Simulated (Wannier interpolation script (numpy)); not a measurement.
# Spin Hall conductivity of ZrC

ZrC, cubic, space group Fm3̄m (No. 225), a = 4.730 Å. The run is a PBE calculation with spin–orbit coupling in Quantum ESPRESSO; Wannier functions (5 × 5 × 5 k-points) carry it to the 90 × 90 × 90 points of the sum, with Fermi occupations at 300 K. In σ^z_xy the upper letter is the direction of the spin, the lower ones those of current and field. The unit, (ħ/e) S/cm, gives half the numbers of ħ/2e. In this cubic crystal one number holds for every such set of perpendicular axes, up to the sign.

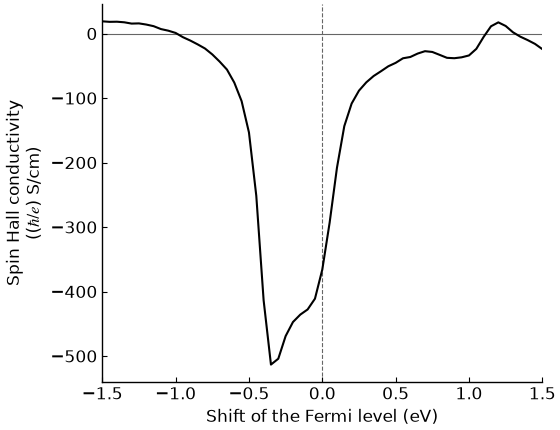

## Exercises

1. What spin Hall conductivity does the plot give for the neutral crystal?
2. Does the sign change within the plot, and where?
3. Would a small change of filling matter?

## Answers

1. −366 (ħ/e) S/cm.
2. Yes, at about −1.00, +1.10 and +1.30 eV.
3. Yes: within ±0.1 eV the value runs from −428 to −208 (ħ/e) S/cm.

The unnamed code, with its own potentials, gives −369 (ħ/e) S/cm for the same cell. Small kinks in the curve can come from the finite mesh. Shifting the Fermi level leaves the bands as they are, which real doping does only roughly. This is the intrinsic part alone; skew scattering and side jump are left out.

Measured cost of this study's runs, whether or not they are used above (PBE, spin-orbit, ZrC, 2 atoms, cutoff 1142.9 eV), on shared hosts:

| program | run | k-mesh | hardware | wall time |
| --- | --- | --- | --- | --- |
| Quantum ESPRESSO's pw.x | SCF | 8×8×8 | 2 MPI ranks of Arm Neoverse V2 | 33 s |
| Quantum ESPRESSO's pw.x | states at fixed density | 5×5×5 | 2 MPI ranks of Arm Neoverse V2 | 3.5 min |
| Wannier interpolation script | sums over meshes up to 90×90×90 | 5×5×5 | 2 threads of Arm Neoverse V2 | 40 s |

Each time is that of one step. Some steps read the files of earlier runs, which need not all be listed here.
